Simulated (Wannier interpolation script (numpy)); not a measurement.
# Ta: spin Hall effect against filling

Ta, cubic, space group Im3̄m (No. 229); a = 3.303 Å. The sum runs over 108 × 108 × 108 k-points of a Wannier model, built from a PBE run with spin–orbit coupling in the unnamed code on 6 × 6 × 6 points, with Fermi occupations at 100 K. The component σ^z_xy gives the flow along x of spin along z when the field points along y; the unit is (ħ/e) S/cm, and numbers given in ħ/2e are twice as large. In this cubic crystal one number holds for every such set of perpendicular axes, up to the sign.

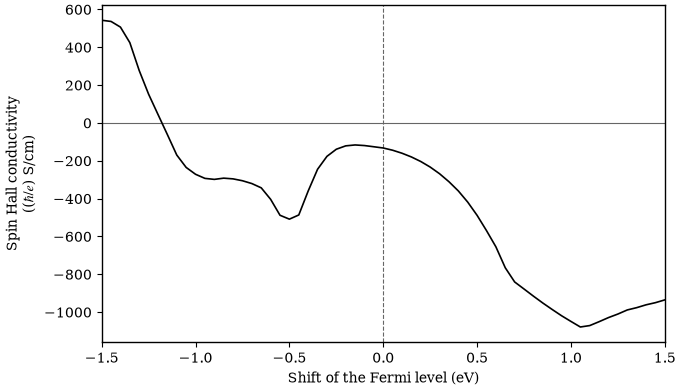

The spin Hall conductivity of the neutral crystal, at zero shift, is −132 (ħ/e) S/cm. A shift by up to 0.1 eV either way takes it anywhere between −160 and −119 (ħ/e) S/cm. The sign changes at about −1.20 eV. The curve lies farthest from zero at +1.05 eV, with −1080 (ħ/e) S/cm. Other potentials or Wannier functions can move such values by a tenth or more. Small kinks in the curve can come from the finite mesh. Across the transition series the intrinsic value tends to be negative up to about half filling of the d shell and positive beyond. Ta, with 5 valence electrons, follows that rule. The bands are held fixed while the Fermi level moves. Impurity scattering (skew scattering, side jump) isn't included.

Unless a measurement is named, the values are calculated.

The run (Wannier interpolation script, sums over meshes up to 108×108×108, PBE, spin-orbit, Ta, 1 atom, k-mesh 6×6×6, cutoff 420 eV) took 33 s on 2 threads of Arm Neoverse V2, shared host. The earlier runs whose files it reads are not counted.
